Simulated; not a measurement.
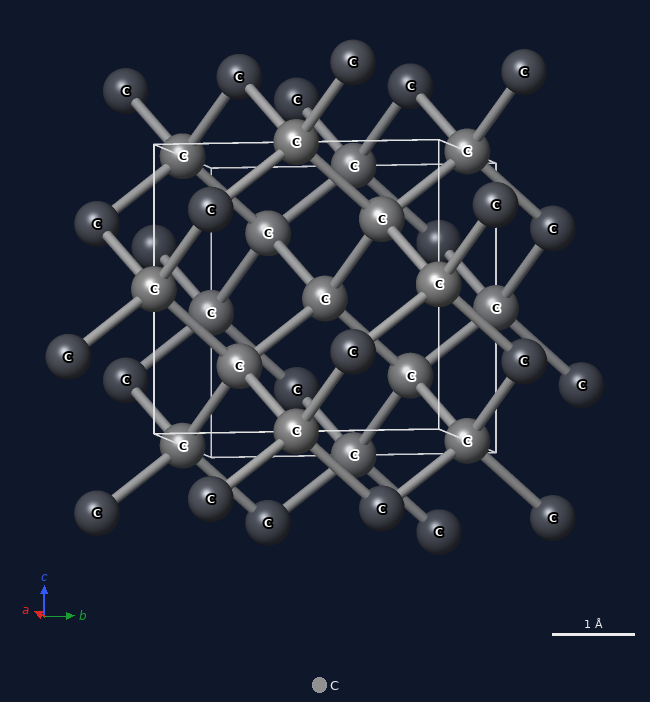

The structure as given in the input (ball-and-stick view of the cell 4 times as large as that of the calculation, set on its symmetry axes, seen at an oblique angle; neighbours outside the cell are drawn fainter). An atom can appear more than once, as a periodic image. Near neighbours in the periodic cell (some may lie outside the picture): C has 4 C at 1.54 Å.

**Single-point calculation, with input and output: C**

C (2 atoms in the cell), computed with DFT PBE+D3(BJ), scalar-relativistic, plane waves, PAW, PAW set soft_1, no spin polarisation.

The structure derives from an entry of the Crystallography Open Database.

### The input
```yaml
crystal:
  lattice:
    - [0.0, 1.7834, 1.7834]
    - [1.7834, 0.0, 1.7834]
    - [1.7834, 1.7834, 0.0]
  atoms:
    - { symbol: C, position: [0.5, 0.5, 0.5] }
    - { symbol: C, position: [0.75, 0.75, 0.75] }
basis:
  ecutwfc: 420
kpoints:
  mp_grid: { grid: [8, 8, 8] }
hamiltonian:
  xc: pbe
  pseudopotentials: { kind: paw, paw: { folder: soft_1 } }
  dispersion: d3bj
scf:
  occupations: { method: gaussian, width: 0.1 }
output:
  forces: true
  stress: true
  eigenvalues: true
```

Machine: 2 threads of Arm Neoverse N1, 98 GiB of memory available, shared host.

Launch command:
```bash
dft run input.yaml --threads 2 --pin off --max-ram 6144MiB --backend cpu --events-out ev --progress --plain --runs-dir out
```

### Log
```
Engine: dft, aarch64-unknown-linux-gnu
Pseudopotentials: kind: paw
Pseudopotential: C, paw, valence charge 4, recommended cutoff 420 eV (normal), [file]
Functional definition: PBE
  parameter kappa = 0.804
  parameter beta = 0.06672455060314922
  exchange = pbe_x(kappa = kappa, mu = beta*pi^2/3)
  correlation = pbe_c(beta = beta)
Crystal: 2 atoms, lattice volume = 11.344 Å³
Basis set: ecut = 420 eV, 229 PW (Γ), exchange–correlation on 36×36×36 points (8 copies of the dense FFT grid, shifted against one another)
Bands: 8, of which v1, the nominal top of the filled ones, is band 4 counted from 1 (3 counted from 0)
Symmetry: 48 space group operations
Space group: Fd-3m (ITA 227), of the structure as read, at distance tolerance 2.2e-5 Å
k-points: 29 of 512
Non-local potential: C, projectors of the file, l = 0: 2, l = 1: 2, l = 2: 1
PAW form: soft (Blöchl's): semilocal exchange-correlation on the pseudo side does not see the compensation charge
PAW one-centre angular grid: C, 110 points (default); XC on 64 Gauss nodes
Initial density: superposition of atomic densities (chi_scale 0.1, normalization cell)
Initial wavefunctions: pseudopotential atomic-orbital guess
Functional: x = pbe(κ = 0.804, μ = 0.2195149727645171), c = pbe(β = 0.06672455060314922)
SCF iter   1: F=—  HF=-502.550118 eV  |F-HF|=—  |Δ(HF+E_count)|=         —  Δρ=1.39e-1  dr2=1.54e0  ethr=3.10e-3  ⟨swp⟩=4.4  Hψ=1476  notcnv=0
preconditioner: auto → none  [insulator: Δε(μ)=4.821 eV  Ē_g=19.616 eV  σ=0.100 eV  W_gap=1.00  n_scr=0 (ndim 8)  ℏωp=31.2 eV  f_vac=0.000  D(μ)=0.00/eV (n_scr^D=0)  ε∞_Penn≈3.5]
SCF iter   2: F=—  HF=-502.070317 eV  |F-HF|=—  |Δ(HF+E_count)|=   4.80e-1  Δρ=6.03e-2  dr2=2.77e-1  ethr=3.10e-3  ⟨swp⟩=2.8  Hψ=672  notcnv=0
SCF iter   3: F=—  HF=-501.995704 eV  |F-HF|=—  |Δ(HF+E_count)|=   7.46e-2  Δρ=3.96e-3  dr2=6.58e-4  ethr=3.10e-3  ⟨swp⟩=3.0  Hψ=464  notcnv=0
SCF iter   4: F=—  HF=-501.996290 eV  |F-HF|=—  |Δ(HF+E_count)|=   5.85e-4  Δρ=3.03e-4  dr2=3.21e-6  ethr=8.23e-6  ⟨swp⟩=2.6  Hψ=330  notcnv=0
SCF iter   5: F=—  HF=-501.996292 eV  |F-HF|=—  |Δ(HF+E_count)|=   1.79e-6  Δρ=2.63e-5  dr2=2.54e-8  ethr=4.02e-8  ⟨swp⟩=2.1  Hψ=338  notcnv=0
SCF iter   6: F=-501.996292 eV  HF=-501.996292 eV  |F-HF|=2.73e-11  |Δ(HF+E_count)|=   6.00e-8  Δρ=6.29e-7  dr2=2.06e-11  ethr=3.17e-10  ⟨swp⟩=2.2  Hψ=848  notcnv=0
SCF 1 converged in 6 iterations: F = -501.996292 eV  dr2 = 2.06e-11
  greatest PAW one-centre occupation: 0.646 electrons in one spin orbital (limit 2), on the C atom at site 1 (counted from 0), in its partial waves of l = 0
SCF converged after 6 iterations
Free energy (F): -501.996292 eV
Harris-Foulkes:  -501.996292 eV  (|F-HF|=2.73e-11)
Internal energy: -501.996292 eV  (E = F + TS)
E sigma→0 (E₀):  -501.996292 eV
Fermi energy:    15.416104 eV
--- Per-component energies (eV) ---
  E_band       = 34.933262
  E_kinetic    = 179.782305
  E_local      = -110.394576  (includes V_loc(G=0)·N_el)
  E_nonlocal   = 45.821852
  E_hartree    = 26.466532
  E_xc         = -95.425221
  E_vxc        = -117.853568  (∫ρ·V_xc dr)
  E_paw        = -199.909076  (= ΣΔE_a)
  E_vpaw       = -15.355823  (= ΣTr[D̂ρ^β])
  E_aug_tail   = 0.000043  (compensation charges beyond the density's cutoff)
  E_ewald      = -347.955510
  E_disp       = -0.382641  (pairwise vdW)
  E_smearing   = -0.000000  (= −TS)
  E_closure    = -0.000000  (closes the sum)
  Σ components = -501.996292   (vs F -501.996292, Δ=0.00e0)
--- Forces (eV/Å), atoms counted from 1 ---
  atom   1  C      0.00000000    -0.00000000     0.00000000
  atom   2  C      0.00000000    -0.00000000     0.00000000
  max |Σ_I F_I| component: 7.40e-17 eV/Å
--- Stress (GPa, compression-positive) ---
       -3.605933       0.000000       0.000000
        0.000000      -3.605933       0.000000
        0.000000      -0.000000      -3.605933
  P = ⅓ Tr σ = -3.6059 GPa (-36.059 kbar)
--- Band table (eV; the first three rows and the last of 29) ---
  k-point 0: bands = ["-8.1404", "13.3466", "13.3466", "13.3466", "18.9386", "18.9386", "18.9386", "26.5958"]
  k-point 1: bands = ["-7.7081", "10.9310", "12.6934", "12.6934", "19.7954", "19.7954", "20.2192", "26.9690"]
  k-point 2: bands = ["-6.4245", "6.7531", "11.5969", "11.5969", "21.1362", "21.1362", "21.4771", "27.9245"]
  k-point 28: bands = ["1.3672", "1.3672", "5.0182", "5.0182", "23.9666", "23.9666", "25.6364", "25.6364"]
```

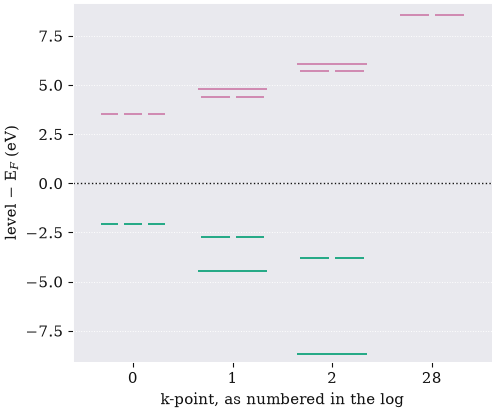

Kohn–Sham levels near the Fermi level (dotted) at the few k-points that the log prints; levels within 0.02 eV of each other stand side by side. Among these points the highest filled and lowest empty levels are 5.59 eV apart; the gap on the full mesh, 4.14 eV, has an edge at a point that isn't printed.

### Key numbers

```json
{"quantity": "outcome", "value": "converged"}
{"quantity": "space group (tolerance 0.01 Å)", "value": "Fd-3m (227)"}
{"quantity": "electrons treated", "value": "8"}
{"quantity": "free energy", "value": "−501.9963 eV"}
{"quantity": "Fermi energy", "value": "15.416 eV"}
{"quantity": "gap on the k-point mesh", "value": "4.14 eV"}
{"quantity": "pressure", "value": "−3.61 GPa"}
{"quantity": "largest force (length of the vector)", "value": "under 0.001 eV/Å"}
{"quantity": "peak memory", "value": "0.23 GiB"}
```
